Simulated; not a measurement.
# Single-point calculation of SrTiO3

SrTiO3 (5 atoms in the cell), computed with DFT PBEsol, scalar-relativistic, plane waves, PAW, spin-polarised.

The structure derives from a Materials Project entry. Figures and captions count atoms from 1; the log counts them from 0 in places.

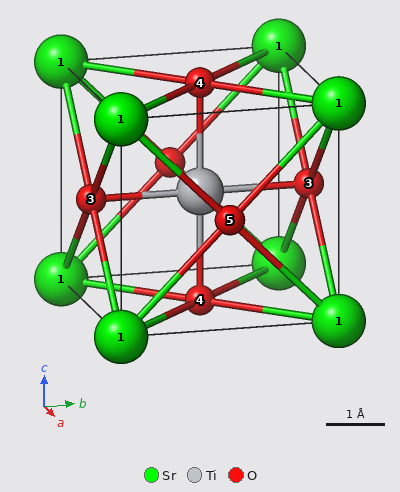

Fig. 1: The structure (ball-and-stick view of the cell of the calculation, seen slightly off an axis; atoms are numbered from 1 in the order of the input). An atom can appear more than once, as a periodic image.

## Input
```yaml
crystal:
  lattice:
    - [3.91270131, 0.0, 0.0]
    - [0.0, 3.91270131, 0.0]
    - [0.0, 0.0, 3.91270131]
  atoms:
    - { symbol: Sr, position: [0.0, 0.0, 0.0] }
    - { symbol: Ti, position: [0.5, 0.5, 0.5], spin: 1.0 }
    - { symbol: O, position: [0.5, 0.0, 0.5] }
    - { symbol: O, position: [0.5, 0.5, 0.0] }
    - { symbol: O, position: [0.0, 0.5, 0.5] }
basis:
  ecutwfc: 420
kpoints:
  mp_grid: { grid: [6, 6, 6] }
hamiltonian:
  xc: pbesol
scf:
  occupations: { method: gaussian, width: 0.1 }
  lower_state_search: "off"
output:
  forces: true
  stress: true
  eigenvalues: true
  populations: true
magnetization:
  spin_polarized: true
```

Machine: 2 threads of AMD EPYC (Zen 5), 32 GiB of memory available, shared host.

Launched with:
```bash
dft run input.yaml --threads 2 --pin off --max-ram 5120MiB --backend cpu --events-out ev --progress --plain --runs-dir out
```

## Log
```
Engine: dft, x86_64-unknown-linux-gnu
Pseudopotentials: kind: paw
Pseudopotential: Sr, paw, valence charge 10, recommended cutoff 420 eV (normal), Sr.paw
Pseudopotential: Ti, paw, valence charge 12, recommended cutoff 420 eV (normal), Ti.paw
Pseudopotential: O, paw, valence charge 6, recommended cutoff 420 eV (normal), O.paw
Functional definition: PBEsol
  exchange = pbesol_x
  correlation = pbesol_c
Crystal: 5 atoms, lattice volume = 59.900 Å³
Basis set: ecut = 420 eV, 1189 PW (Γ), exchange–correlation on 54×54×54 points (8 copies of the dense FFT grid, shifted against one another)
Bands: 26, of which v1, the nominal top of the filled ones, is band 20 counted from 1 (19 counted from 0)
Symmetry: 48 space group operations
Space group: Pm-3m (ITA 221), of the structure as read, at distance tolerance 3.9e-5 Å
Magnetic group: BNS 221.92 (UNI 1594), of the structure as read, at distance tolerance 3.9e-5 Å
k-points: 20 of 216
Non-local potential: Sr, projectors of the file, l = 0: 3, l = 1: 2, l = 2: 2
Non-local potential: Ti, projectors of the file, l = 0: 3, l = 1: 2, l = 2: 3, l = 3: 1
Non-local potential: O, projectors of the file, l = 0: 2, l = 1: 2, l = 2: 1
PAW form: soft (Blöchl's): semilocal exchange-correlation on the pseudo side does not see the compensation charge
PAW frozen core: Sr, regenerated for the run's functional, and the local potential with it (the file was generated under x = pbe(κ = 0.804, μ = 0.2195149727645171), c = pbe(β = 0.06672455060314922))
PAW frozen core: Ti, regenerated for the run's functional, and the local potential with it (the file was generated under x = pbe(κ = 0.804, μ = 0.2195149727645171), c = pbe(β = 0.06672455060314922))
PAW frozen core: O, regenerated for the run's functional, and the local potential with it (the file was generated under x = pbe(κ = 0.804, μ = 0.2195149727645171), c = pbe(β = 0.06672455060314922))
PAW one-centre angular grid: Sr, 110 points (default); XC on 64 Gauss nodes
PAW one-centre angular grid: Ti, 590 points (default); XC on 64 Gauss nodes
PAW one-centre angular grid: O, 110 points (default); XC on 64 Gauss nodes
Initial density: superposition of atomic densities (chi_scale 0.1, normalization cell, long waves kept (reshape's long-wave potential 0.00 eV rms))
Starting moments: Σ|m| = 1 μB on 1 of 5 sites
Initial wavefunctions: pseudopotential atomic-orbital guess
Functional: x = pbesol(κ = 0.804, μ = 0.12345679012345678), c = pbesol(β = 0.046)
SCF iter   1: F=—  HF=-7657.330686 eV  |F-HF|=—  |Δ(HF+E_count)|=         —  Δρ=4.77e-2 (↑4.77e-2 ↓3.56e-2)  dr2=1.39e0  dr2_m=5.84e-1  M=0.000 μB ∫|m|=0.221 μB  β_m=0.30  ethr=3.10e-3  ⟨swp⟩=7.0  Hψ=5387  notcnv=0
preconditioner: auto → Resta (q_TF=auto, 2.551 Å⁻¹)  ε∞=5.0  [insulator: Δε(μ)=1.671 eV  Ē_g=13.074 eV  σ=0.100 eV  W_gap=1.00  n_scr=18 (ndim 8)  ℏωp=26.3 eV  f_vac=0.000  D(μ)=0.00/eV (n_scr^D=0)  ε∞_Penn≈5.0]
spin=Collinear: Resta preconditioning applied to the charge; magnetization (m = ρ↑ − ρ↓) channel mixes plain (no charge-response kernel on spin).
SCF iter   2: F=—  HF=-7657.253880 eV  |F-HF|=—  |Δ(HF+E_count)|=   7.68e-2  Δρ=3.28e-2 (↑3.28e-2 ↓2.67e-2)  dr2=6.93e-1  dr2_m=3.06e-1  M=0.000 μB ∫|m|=0.182 μB  β_m=0.30  ethr=3.10e-3  ⟨swp⟩=2.1  Hψ=1536  notcnv=0  defer=73
SCF iter   3: F=—  HF=-7657.178907 eV  |F-HF|=—  |Δ(HF+E_count)|=   7.50e-2  Δρ=2.02e-2 (↑1.51e-2 ↓2.02e-2)  dr2=5.38e-2  dr2_m=1.58e-1  M=0.000 μB ∫|m|=0.156 μB  β_m=0.30  ethr=1.73e-3  ⟨swp⟩=2.9  Hψ=2072  notcnv=0  defer=75
SCF iter   4: F=—  HF=-7657.202294 eV  |F-HF|=—  |Δ(HF+E_count)|=   2.34e-2  Δρ=1.36e-2 (↑1.36e-2 ↓1.18e-2)  dr2=6.93e-3  dr2_m=8.65e-2  M=0.000 μB ∫|m|=0.118 μB  β_m=0.30  ethr=1.35e-4  ⟨swp⟩=2.1  Hψ=1929  notcnv=0  defer=74
SCF iter   5: F=—  HF=-7657.215622 eV  |F-HF|=—  |Δ(HF+E_count)|=   1.33e-2  Δρ=9.50e-3 (↑9.50e-3 ↓9.15e-3)  dr2=2.15e-3  dr2_m=4.67e-2  M=0.000 μB ∫|m|=0.095 μB  β_m=0.30  ethr=1.73e-5  ⟨swp⟩=1.7  Hψ=1291  notcnv=0  defer=74
SCF iter   6: F=—  HF=-7657.223201 eV  |F-HF|=—  |Δ(HF+E_count)|=   7.58e-3  Δρ=7.00e-3 (↑7.00e-3 ↓6.73e-3)  dr2=5.56e-4  dr2_m=2.56e-2  M=0.000 μB ∫|m|=0.076 μB  β_m=0.30  ethr=5.39e-6  ⟨swp⟩=2.3  Hψ=1327  notcnv=0  defer=74
SCF iter   7: F=—  HF=-7657.227200 eV  |F-HF|=—  |Δ(HF+E_count)|=   4.00e-3  Δρ=5.08e-3 (↑5.08e-3 ↓5.06e-3)  dr2=2.72e-5  dr2_m=1.41e-2  M=0.000 μB ∫|m|=0.060 μB  β_m=0.30  ethr=1.39e-6  ⟨swp⟩=2.0  Hψ=1626  notcnv=0  defer=74
Mixer restart at iter 7: flushing history
spin-set hold released at iteration 7 (site moments contracting): the magnetisation degrees of freedom join the quasi-Newton model from the next iteration; the mixer history was flushed
SCF iter   8: F=—  HF=-7657.229313 eV  |F-HF|=—  |Δ(HF+E_count)|=   2.11e-3  Δρ=3.80e-3 (↑3.80e-3 ↓3.77e-3)  dr2=1.68e-5  dr2_m=7.86e-3  M=0.000 μB ∫|m|=0.048 μB  β_m=0.65  ethr=6.81e-8  ⟨swp⟩=2.4  Hψ=1836  notcnv=0  defer=74
SCF iter   9: F=—  HF=-7657.232086 eV  |F-HF|=—  |Δ(HF+E_count)|=   2.77e-3  Δρ=3.39e-4 (↑3.24e-4 ↓3.39e-4)  dr2=8.04e-7  dr2_m=6.02e-5  M=0.000 μB ∫|m|=0.008 μB  β_m=0.82  ethr=4.19e-8  ⟨swp⟩=3.1  Hψ=2245  notcnv=0  defer=74
SCF iter  10: F=—  HF=-7657.232766 eV  |F-HF|=—  |Δ(HF+E_count)|=   6.80e-4  Δρ=1.23e-4 (↑1.23e-4 ↓9.56e-5)  dr2=1.19e-6  dr2_m=6.38e-6  M=0.000 μB ∫|m|=0.003 μB  β_m=0.91  ethr=2.01e-9  ⟨swp⟩=3.0  Hψ=2183  notcnv=0  defer=73
SCF iter  11: F=—  HF=-7657.232771 eV  |F-HF|=—  |Δ(HF+E_count)|=   5.44e-6  Δρ=6.52e-5 (↑5.36e-5 ↓6.52e-5)  dr2=8.45e-6  dr2_m=3.91e-8  M=0.000 μB ∫|m|=0.000 μB  β_m=0.91  ethr=2.01e-9  ⟨swp⟩=2.5  Hψ=1926  notcnv=0  defer=73
iter 12 did not close the SCF: its close was put off for a magnetic moment that had not settled (scf_convergence_deferred on its scf_iter line)
SCF iter  12: F=-7657.232769 eV  HF=-7657.232769 eV  |F-HF|=4.76e-8  |Δ(HF+E_count)|=   1.58e-6  Δρ=8.85e-6 (↑8.85e-6 ↓3.99e-6)  dr2=6.16e-8  dr2_m=7.83e-9  M=0.000 μB ∫|m|=0.000 μB  β_m=0.89  ethr=2.50e-10  ⟨swp⟩=10.5  Hψ=5375  notcnv=0
iter 13 did not close the SCF: its close was put off for a magnetic moment that had not settled (scf_convergence_deferred on its scf_iter line)
SCF iter  13: F=-7657.232769 eV  HF=-7657.232769 eV  |F-HF|=4.63e-10  |Δ(HF+E_count)|=   3.29e-9  Δρ=1.88e-6 (↑6.32e-7 ↓1.88e-6)  dr2=1.22e-9  dr2_m=4.88e-10  M=0.000 μB ∫|m|=0.000 μB  β_m=0.87  ethr=1.54e-10  ⟨swp⟩=2.4  Hψ=3122  notcnv=0
SCF iter  14: F=-7657.232769 eV  HF=-7657.232769 eV  |F-HF|=3.27e-11  |Δ(HF+E_count)|=  2.15e-10  Δρ=2.58e-7 (↑2.58e-7 ↓2.19e-7)  dr2=8.18e-11  dr2_m=1.50e-11  M=0.000 μB ∫|m|=0.000 μB  ethr=3.05e-12  ⟨swp⟩=1.0  Hψ=2850  notcnv=0
WARN: the starting moments were not kept: the SCF closed with an absolute magnetisation of 2.8e-6 μB, where they sum to 1 μB in size (1 site). That is at most 0.1 of that sum. Measured as dr2_m measures the in/out step, that magnetisation stands 1.0e-12 eV from none, at or under the dr2_threshold of 1.0e-7 eV: it is no larger than a step whose dr2_m would equal this threshold. The system may hold no moment; this SCF shows only that its start led to no more than that. To try another start: raise the starting moments (crystal.atoms[].spin, magnetization.per_species, magnetization.initial_magnetization, or on a non-collinear deck that types none of these the spinor_matrix: blocks that start its atoms; where the total moment is fixed, keep their sum and leave initial_magnetization as it is; typed ones take the place of any that the run laid by itself, positive ones on a crystal's lanthanoids without a Hubbard term where scf.initial_density.shell_occupations: [] is typed) or, if the notice of its spin-set hold's release reads "site moments contracting" or "site moments show no strong build", lengthen the hold (scf.mixing.spin_hold: { on: { confirm: 4 } }). Each may lead to a state that holds a moment. A second SCF, from the converged charge density, with the starting moments and any scf.initial_density.shell_occupations laid on it anew, would have followed, and was not run: the deck does not ask for one (magnetization.retry_lost_moments is false, the default). To let it run, set magnetization.retry_lost_moments: true and run the deck again, where that key's refused combinations let it; where memory then withholds it, that run's warning says so.
SCF 1 converged in 14 iterations: F = -7657.232769 eV  dr2 = 8.18e-11
  greatest PAW one-centre occupation: 0.999 electrons in one spin orbital (limit 2), on the Ti atom at site 1 (counted from 0), in its partial waves of l = 0
```

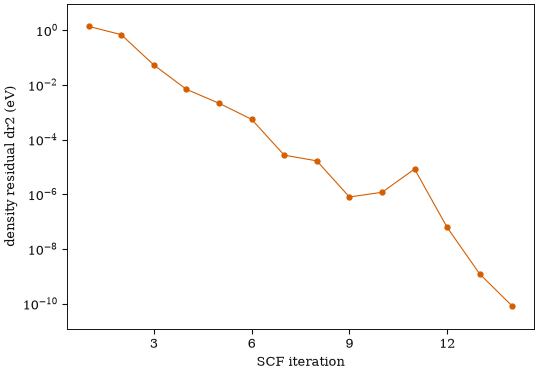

Fig. 2: Convergence of the self-consistent field: density residual dr2 against the SCF iteration. The residual comes down, with one marked jump up, by a factor of about 7, at step 11.

```
SCF converged after 14 iterations
Magnetization: 0.0000 μB (20.0000 up, 20.0000 down)
Absolute magnetization: 0.0000 μB (∫|ρ↑−ρ↓|, with the PAW one-centre terms)
Spin contamination: 0.0000 ħ² per cell (⟨S²⟩ above its minimum at these occupations)
Per-site moments (μB) at R_I (Å): [(1.0988534539739071e-7, 1.1412627719866262), (-4.107033071352737e-7, 0.8069946451875001), (-1.518803250543654e-7, 0.8069946451875001), (-1.5188032500718e-7, 0.8069946451875001), (-1.5188032523227906e-7, 0.8069946451875001)]
Free energy (F): -7657.232769 eV
Harris-Foulkes:  -7657.232769 eV  (|F-HF|=3.27e-11)
Internal energy: -7657.232769 eV  (E = F + TS)
E sigma→0 (E₀):  -7657.232769 eV
Fermi energy:    10.681516 eV
--- Per-component energies (eV) ---
  E_band       = -211.506763
  E_kinetic    = 1044.242621
  E_local      = -2388.028707  (includes V_loc(G=0)·N_el)
  E_nonlocal   = 351.341095
  E_hartree    = 831.865149
  E_xc         = -490.493142
  E_vxc        = -568.308638  (∫ρ·V_xc dr)
  E_paw        = -4120.935589  (= ΣΔE_a)
  E_vpaw       = -314.490687  (= ΣTr[D̂ρ^β])
  E_aug_tail   = 0.007545  (compensation charges beyond the density's cutoff)
  E_ewald      = -2885.611335
  E_core_change = 0.379595  (= ΣΔE_core)
  E_smearing   = -0.000000  (= −TS)
  E_closure    = -0.000000  (closes the sum)
  Σ components = -7657.232769   (vs F -7657.232769, Δ=0.00e0)
--- Forces (eV/Å), atoms counted from 1 ---
  atom   1  Sr    -0.00000000     0.00000000     0.00000000
  atom   2  Ti     0.00000000     0.00000000    -0.00000000
  atom   3  O      0.00000000    -0.00000000    -0.00000000
  atom   4  O      0.00000000    -0.00000000     0.00000000
  atom   5  O      0.00000000    -0.00000000    -0.00000000
  max |Σ_I F_I| component: 8.95e-29 eV/Å
--- Stress (GPa, compression-positive) ---
       -2.977979       0.000000       0.000000
       -0.000000      -2.977979       0.000000
        0.000000      -0.000000      -2.977979
  P = ⅓ Tr σ = -2.9780 GPa (-29.780 kbar)
--- Band table (eV; the first three rows and the last of 40) ---
  k-point 0 ↑: bands = ["-46.3860", "-22.8281", "-22.7601", "-22.7601", "-22.7601", "-7.5593", "-6.5586", "-6.5586", "-4.8495", "-4.8495", "-4.8495", "6.9298", "6.9298", "6.9298", "8.5906", "8.5906", "8.5906", "9.4188", "9.4188", "9.4188", "11.5918", "11.5918", "11.5918", "14.1064", "14.1064", "15.0754"]
  k-point 1 ↑: bands = ["-46.3857", "-22.8616", "-22.7593", "-22.7593", "-22.7381", "-7.5755", "-6.5527", "-6.5486", "-4.8374", "-4.8374", "-4.6752", "6.5794", "6.9123", "6.9123", "8.2475", "8.2475", "8.3579", "8.6557", "9.2678", "9.2678", "11.6328", "12.1746", "12.1746", "14.1123", "14.8388", "15.5186"]
  k-point 2 ↑: bands = ["-46.3850", "-22.9106", "-22.7578", "-22.7578", "-22.7119", "-7.6949", "-6.5284", "-6.3742", "-4.8132", "-4.8132", "-4.3877", "5.8359", "6.8943", "6.8943", "7.6334", "7.6689", "7.6689", "7.9513", "9.1022", "9.1022", "11.7179", "13.1172", "13.1172", "14.1190", "15.8616", "16.5095"]
  k-point 19 ↓: bands = ["-46.3821", "-22.8240", "-22.8240", "-22.8240", "-22.7665", "-6.1973", "-6.1973", "-6.1973", "-5.1218", "-5.1218", "-5.1218", "5.1006", "5.6079", "5.6079", "6.0198", "6.0198", "6.0198", "9.7711", "9.7711", "9.7711", "14.2285", "14.2285", "14.2285", "16.6426", "16.6426", "16.6426"]
--- Löwdin populations: 5 sites ---
  site symbol       q [e]    m [muB]
     0     Sr      8.2766     0.0000
     1     Ti     10.8287    -0.0000
     2      O      6.8554     0.0000
     3      O      6.8554     0.0000
     4      O      6.8554     0.0000
  spilling = 0.008211 (of n_electrons = 40.000000)
```

## File populations.tsv
```
# site	symbol	l	j	q_up	q_dn
# orbitals = lowdin
# n_electrons = 40.000000
# spilling = 0.008211
0	Sr	0_4S	-	0.978274	0.978274
0	Sr	0_5S	-	0.172741	0.172741
0	Sr	1_4P	-	2.987298	2.987298
1	Ti	0_3S	-	0.955680	0.955680
1	Ti	0_4S	-	0.250250	0.250250
1	Ti	1_3P	-	2.993764	2.993764
1	Ti	2_3D	-	1.214639	1.214640
2	O	0_2S	-	0.892072	0.892072
2	O	1_2P	-	2.535638	2.535638
3	O	0_2S	-	0.892072	0.892072
3	O	1_2P	-	2.535638	2.535638
4	O	0_2S	-	0.892072	0.892072
4	O	1_2P	-	2.535638	2.535638
```

## Summary

- outcome: converged
- space group (tolerance 0.01 Å): Pm-3m (221)
- electrons treated: 40
- free energy: −7657.2328 eV
- Fermi energy: 10.682 eV
- gap on the k-point mesh: 1.82 eV
- net moment of the cell: 0.00 μB
- integrated absolute moment: 0.00 μB
- pressure: −2.98 GPa
- largest force (length of the vector): under 0.001 eV/Å
- wall time: 1.2 s (CPU time 2.1 s)
- peak memory: 0.42 GiB

## Notes

Warnings of the run: some starting moments were not kept.
